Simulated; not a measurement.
# Relaxation around a Mg interstitial in SiC

A Mg interstitial in SiC, a crystal with space group P6₃mc: neutral, in a supercell of 109 atoms whose total spin moment was set to 2 μB. The atoms were relaxed with r²SCAN.

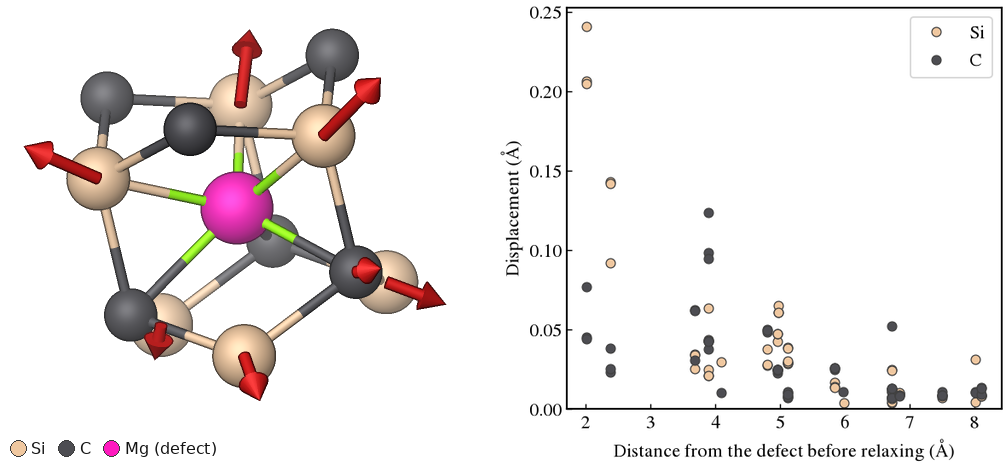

Left: the surroundings of the defect before relaxing, with arrows 6 times as long as the displacements. Right: how far each other atom moves.

The nearest neighbours of the Mg atom are three Si and three C. Their distance from it grows from 2.01 to 2.13 Å on average. They don't all do so alike: afterwards they lie between 2.02 and 2.25 Å away. The largest displacement of another atom is 0.24 Å; beyond 4.6 Å, half the shortest distance between a defect and its periodic image, no atom moves by more than 0.07 Å.

Run time: 9.5 min on 4 threads of Arm Neoverse V1, shared host (relaxation of atoms, r2SCAN, spin-polarised, MgSi54C54, 109 atoms, k-mesh 1×1×1, cutoff 500 eV).
